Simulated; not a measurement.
Single-point calculation of C

The run: single-point calculation of C (slab, 8 atoms in the cell). Method and program: DFT, PBE, dispersion d3bj, plane waves, PAW, no spin polarisation.

The structure derives from an entry of the Crystallography Open Database.

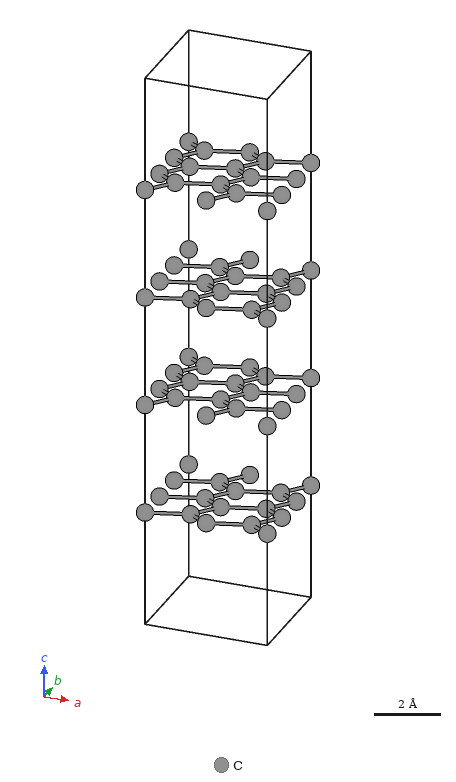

Figure 1. The input geometry (ball-and-stick view of the 2 × 3 repeat of the cell, with the vacuum cut short, seen slightly off an axis). An atom can appear more than once, as a periodic image.

Input
```yaml
crystal:
  lattice:
    - [2.4649796655, 0.0, 0.0]
    - [-1.2324898327, 2.1347350101, 0.0]
    - [0.0, 0.0, 27.1076491812]
  atoms:
    - { symbol: C, position: [0.0, 0.0, 0.3135646392] }
    - { symbol: C, position: [0.6666666667, 0.3333333333, 0.3135646305] }
    - { symbol: C, position: [0.0, 0.0, 0.4378548826] }
    - { symbol: C, position: [0.3333333333, 0.6666666667, 0.437854874] }
    - { symbol: C, position: [0.0, 0.0, 0.562145126] }
    - { symbol: C, position: [0.6666666667, 0.3333333333, 0.5621451174] }
    - { symbol: C, position: [0.0, 0.0, 0.6864353695] }
    - { symbol: C, position: [0.3333333333, 0.6666666667, 0.6864353608] }
basis:
  ecutwfc: 420
kpoints:
  mp_grid: { grid: [12, 12, 1] }
hamiltonian:
  xc: pbe
  dispersion: d3bj
scf:
  occupations: { method: gaussian, width: 0.1 }
  initial_density: { chi_scale: 0.3 }
output:
  forces: true
  eigenvalues: true
efield:
  axis: 3
  dipole_correction: true
  ramp_width: 0.04
```

Run as:
```bash
dft run input.yaml --threads 2 --pin off --max-ram 5120MiB --backend cpu --events-out ev --progress --plain --runs-dir out
```

Output
```
Engine: dft, x86_64-unknown-linux-gnu
Pseudopotentials: kind: paw
Pseudopotential: C, paw, valence charge 4, recommended cutoff 420 eV (normal), C.paw
Functional definition: PBE
  parameter kappa = 0.804
  parameter beta = 0.06672455060314922
  exchange = pbe_x(kappa = kappa, mu = beta*pi^2/3)
  correlation = pbe_c(beta = beta)
Crystal: 8 atoms, lattice volume = 142.643 Å³
Basis set: ecut = 420 eV, 2689 PW (Γ), exchange–correlation on 36×36×384 points (8 copies of the dense FFT grid, shifted against one another)
Bands: 24, of which v1, the nominal top of the filled ones, is band 16 counted from 1 (15 counted from 0)
Symmetry: 6 space group operations
k-points: 19 of 144 (time reversal used)
Non-local potential: C, projectors of the file, l = 0: 2, l = 1: 2, l = 2: 1
PAW form: soft (Blöchl's): semilocal exchange-correlation on the pseudo side does not see the compensation charge
PAW one-centre angular grid: C, 110 points (default); XC on 64 Gauss nodes
Initial density: superposition of atomic densities (chi_scale 0.3, normalization cell)
Initial wavefunctions: pseudopotential atomic-orbital guess
Functional: x = pbe(κ = 0.804, μ = 0.2195149727645171), c = pbe(β = 0.06672455060314922)
SCF iter   1: F=—  HF=-2012.728646 eV  |F-HF|=—  |Δ(HF+E_count)|=         —  Δρ=9.11e-2  dr2=1.04e1  ethr=3.10e-3  p=0.000 e·Å  D=5.31e-12 V/Å  ΔV_dip=-0.00 eV  dr2_dipole=1.75e-6  V_vac-E_F(+/−)=8.29/8.29 eV  ⟨swp⟩=8.8  Hψ=2807  notcnv=0
efield: sawtooth ramp at fractional position 0.9800 (placed from the atoms, in the widest stretch of the axis that holds none; the zero of the levels goes with the place), width 0.0400; the density the first Hamiltonian is built on has a dipole p = 0.000 e·Å; the dipole correction subtracts the counter field D = 5.31e-12 V/Å, which shifts the + side's vacuum level by -0.00 eV against the − side's; the planar-averaged density in the ramp window peaks in size at 1.6e-7 e/Å³
preconditioner: auto → LDOS  [metal: Δε(μ)=0.042 eV  Ē_g=16.326 eV  σ=0.100 eV  W_gap=0.23  n_scr=18 (ndim 8)  ℏωp=17.6 eV  f_vac=0.485  D(μ)=0.63/eV (n_scr^D=6)  β→1.0]
SCF iter   2: F=—  HF=-2008.996315 eV  |F-HF|=—  |Δ(HF+E_count)|=    3.73e0  Δρ=3.12e-2  dr2=1.26e0  ethr=3.10e-3  p=-0.000 e·Å  D=-1.04e-4 V/Å  ΔV_dip=0.00 eV  dr2_dipole=1.80e-6  V_vac-E_F(+/−)=3.00/3.00 eV  ⟨swp⟩=4.5  Hψ=1429  notcnv=0  defer=53
SCF iter   3: F=—  HF=-2008.573177 eV  |F-HF|=—  |Δ(HF+E_count)|=   4.23e-1  Δρ=8.98e-3  dr2=1.17e-1  ethr=3.10e-3  p=0.000 e·Å  D=7.24e-5 V/Å  ΔV_dip=-0.00 eV  dr2_dipole=6.43e-7  V_vac-E_F(+/−)=4.49/4.49 eV  ⟨swp⟩=2.7  Hψ=1000  notcnv=0  defer=60
SCF iter   4: F=—  HF=-2008.545807 eV  |F-HF|=—  |Δ(HF+E_count)|=   2.74e-2  Δρ=1.76e-3  dr2=2.64e-3  ethr=3.65e-4  p=-0.000 e·Å  D=-1.87e-5 V/Å  ΔV_dip=0.00 eV  dr2_dipole=3.27e-8  V_vac-E_F(+/−)=4.33/4.33 eV  ⟨swp⟩=2.1  Hψ=804  notcnv=0  defer=60
SCF iter   5: F=—  HF=-2008.546970 eV  |F-HF|=—  |Δ(HF+E_count)|=   1.16e-3  Δρ=7.42e-4  dr2=8.03e-4  ethr=8.26e-6  p=0.000 e·Å  D=3.26e-6 V/Å  ΔV_dip=-0.00 eV  dr2_dipole=4.75e-9  V_vac-E_F(+/−)=4.28/4.28 eV  ⟨swp⟩=2.1  Hψ=745  notcnv=0  defer=60
SCF iter   6: F=—  HF=-2008.546844 eV  |F-HF|=—  |Δ(HF+E_count)|=   1.26e-4  Δρ=1.27e-4  dr2=1.38e-5  ethr=2.51e-6  p=0.000 e·Å  D=4.39e-6 V/Å  ΔV_dip=-0.00 eV  dr2_dipole=2.59e-9  V_vac-E_F(+/−)=4.28/4.28 eV  ⟨swp⟩=2.1  Hψ=667  notcnv=0  defer=60
SCF iter   7: F=—  HF=-2008.546909 eV  |F-HF|=—  |Δ(HF+E_count)|=   6.52e-5  Δρ=4.70e-5  dr2=4.25e-6  ethr=4.33e-8  p=-0.000 e·Å  D=-1.52e-6 V/Å  ΔV_dip=0.00 eV  dr2_dipole=1.16e-13  V_vac-E_F(+/−)=4.28/4.28 eV  ⟨swp⟩=2.1  Hψ=770  notcnv=0  defer=60
SCF iter   8: F=—  HF=-2008.546912 eV  |F-HF|=—  |Δ(HF+E_count)|=   2.41e-6  Δρ=1.21e-5  dr2=1.69e-7  ethr=1.33e-8  p=-0.000 e·Å  D=-1.33e-7 V/Å  ΔV_dip=0.00 eV  dr2_dipole=1.50e-12  V_vac-E_F(+/−)=4.28/4.28 eV  ⟨swp⟩=2.0  Hψ=557  notcnv=0  defer=60
iter 9 met the thresholds in force, and the SCF goes on: an eigenvalue changes by 10.57 meV, over its tolerance of 10.00 meV (output.eigenvalues, Limitations)
SCF iter   9: F=-2008.546912 eV  HF=-2008.546912 eV  |F-HF|=5.47e-8  |Δ(HF+E_count)|=   3.42e-7  Δρ=2.04e-6  dr2=5.24e-9  ethr=3.13e-10  p=-0.000 e·Å  D=-1.42e-7 V/Å  ΔV_dip=0.00 eV  dr2_dipole=3.14e-12  V_vac-E_F(+/−)=4.28/4.28 eV  ⟨swp⟩=20.3  Hψ=3181  notcnv=0
SCF iter  10: F=-2008.546912 eV  HF=-2008.546912 eV  |F-HF|=1.48e-8  |Δ(HF+E_count)|=   4.25e-8  Δρ=7.59e-7  dr2=3.99e-10  ethr=1.64e-11  p=0.000 e·Å  D=8.02e-8 V/Å  ΔV_dip=-0.00 eV  dr2_dipole=3.10e-13  V_vac-E_F(+/−)=4.28/4.28 eV  ⟨swp⟩=9.8  Hψ=1871  notcnv=0
SCF 1 converged in 10 iterations: F = -2008.546912 eV  dr2 = 3.99e-10
  greatest PAW one-centre occupation: 0.673 electrons in one spin orbital (limit 2), on the C atom at site 2 (counted from 0), in its partial waves of l = 0
```

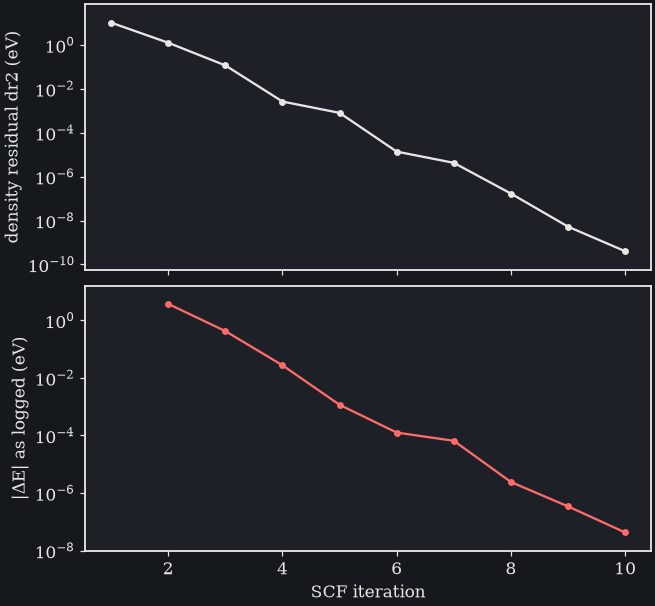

Figure 2. Convergence of the self-consistent field: density residual dr2 and size of the energy change against the SCF iteration. The residual falls at every step.

```
SCF converged after 10 iterations
an eigenvalue changed by more than its tolerance at an iteration that met the thresholds in force, so the SCF went on 1 time: the last check found none over its tolerance
Free energy (F): -2008.546912 eV
Harris-Foulkes:  -2008.546912 eV  (|F-HF|=1.48e-8)
Internal energy: -2008.543774 eV  (E = F + TS)
E sigma→0 (E₀):  -2008.545343 eV
Entropy (-TS):   -0.003138 eV (-0.392 meV/atom)
Fermi energy:    1.299246 eV
Dipole field:    D = -0.000001 V/Å  (p = -0.000001 e·Å, saw-weighted, corrected)
Work function:   Φ+ = 4.2785 eV   Φ− = 4.2785 eV
Levels:          The Fermi level and band energies are counted from a zero that moves with the ramp; work functions are not
--- Per-component energies (eV) ---
  E_band       = -250.583637
  E_kinetic    = 727.380605
  E_local      = -22406.005795  (includes V_loc(G=0)·N_el)
  E_nonlocal   = 218.427822
  E_hartree    = 10869.779940
  E_xc         = -384.053567
  E_vxc        = -475.510495  (∫ρ·V_xc dr)
  E_paw        = -794.758262  (= ΣΔE_a)
  E_vpaw       = -54.435795  (= ΣTr[D̂ρ^β])
  E_aug_tail   = 0.000060  (compensation charges beyond the density's cutoff)
  E_efield     = 0.000000  (sawtooth field / dipole correction)
  E_vefield    = 0.000000  (∫n·V_field dr)
  E_ewald      = 9761.782609
  E_disp       = -1.097187  (pairwise vdW)
  E_smearing   = -0.003138  (= −TS)
  E_closure    = 0.000000  (closes the sum)
  Σ components = -2008.546912   (vs F -2008.546912, Δ=0.00e0)
--- Forces (eV/Å), atoms counted from 1 ---
  atom   1  C      0.00000000     0.00000000     0.01150109
  atom   2  C      0.00000000    -0.00000000    -0.01205126
  atom   3  C     -0.00000000    -0.00000000    -0.00552468
  atom   4  C      0.00000000     0.00000000     0.00360573
  atom   5  C      0.00000000     0.00000000     0.00551640
  atom   6  C      0.00000000    -0.00000000    -0.00359828
  atom   7  C     -0.00000000    -0.00000000    -0.01150813
  atom   8  C      0.00000000     0.00000000     0.01206014
  max |Σ_I F_I| component: 1.01e-6 eV/Å
--- Band table (eV; the first three rows and the last of 19) ---
  k-point 0: bands = ["-18.3247", "-18.2587", "-18.1686", "-18.0893", "-7.0429", "-6.6110", "-6.0250", "-5.4950", "-1.7281", "-1.7281", "-1.7274", "-1.7274", "-1.7140", "-1.7140", "-1.7060", "-1.7060", "4.8295", "4.9311", "5.8036", "6.4680", "6.7052", "8.1912", "8.1912", "9.6420"]
  k-point 1: bands = ["-18.1594", "-18.0942", "-18.0050", "-17.9265", "-6.8425", "-6.4132", "-5.8309", "-5.3049", "-2.3839", "-2.3814", "-2.3664", "-2.3531", "-2.0695", "-2.0678", "-2.0537", "-2.0421", "5.0503", "5.1530", "6.0261", "6.6740", "6.9262", "8.3859", "8.4071", "9.6903"]
  k-point 2: bands = ["-17.6656", "-17.6025", "-17.5160", "-17.4397", "-6.2457", "-5.8245", "-5.2541", "-4.7403", "-4.0349", "-4.0255", "-4.0039", "-3.9823", "-2.8678", "-2.8639", "-2.8479", "-2.8326", "5.7120", "5.8177", "6.6924", "7.2920", "7.5875", "8.9514", "9.0423", "9.5968"]
  k-point 18: bands = ["-11.3576", "-11.3177", "-11.2897", "-11.2897", "-11.2762", "-11.2762", "-11.2605", "-11.2089", "-9.2582", "-9.2582", "-9.2444", "-9.2444", "0.7932", "1.1008", "1.2906", "1.2906", "1.3078", "1.3078", "1.5054", "1.8556", "11.6580", "11.6580", "12.1192", "12.1192"]
```

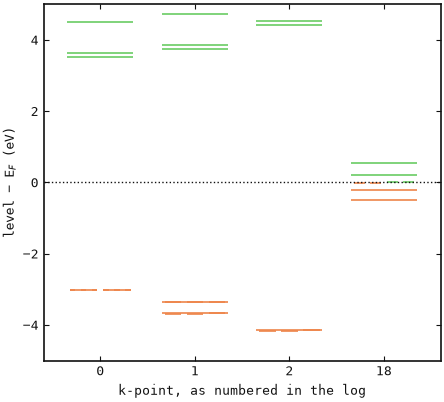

Figure 3. Kohn–Sham levels near the Fermi level (dotted) at the few k-points that the log prints; levels within 0.02 eV of each other stand side by side. Among these points the highest filled and lowest empty levels are 0.02 eV apart, which is the gap on the mesh.

Results in brief

| quantity | value |
| --- | --- |
| outcome | converged |
| electrons treated | 32 |
| free energy | −2008.5469 eV |
| Fermi energy | 1.299 eV |
| gap on the k-point mesh | 0.02 eV |
| largest force (length of the vector) | 0.012 eV/Å |
| hardware | 2 threads of AMD EPYC (Zen 5), 32 GiB of memory available, shared host |
| wall time | 1.6 s (CPU time 3.1 s) |
| peak memory | 0.39 GiB |

Settings chosen away from the usual ones: scf.initial_density.chi_scale set to 0.3.
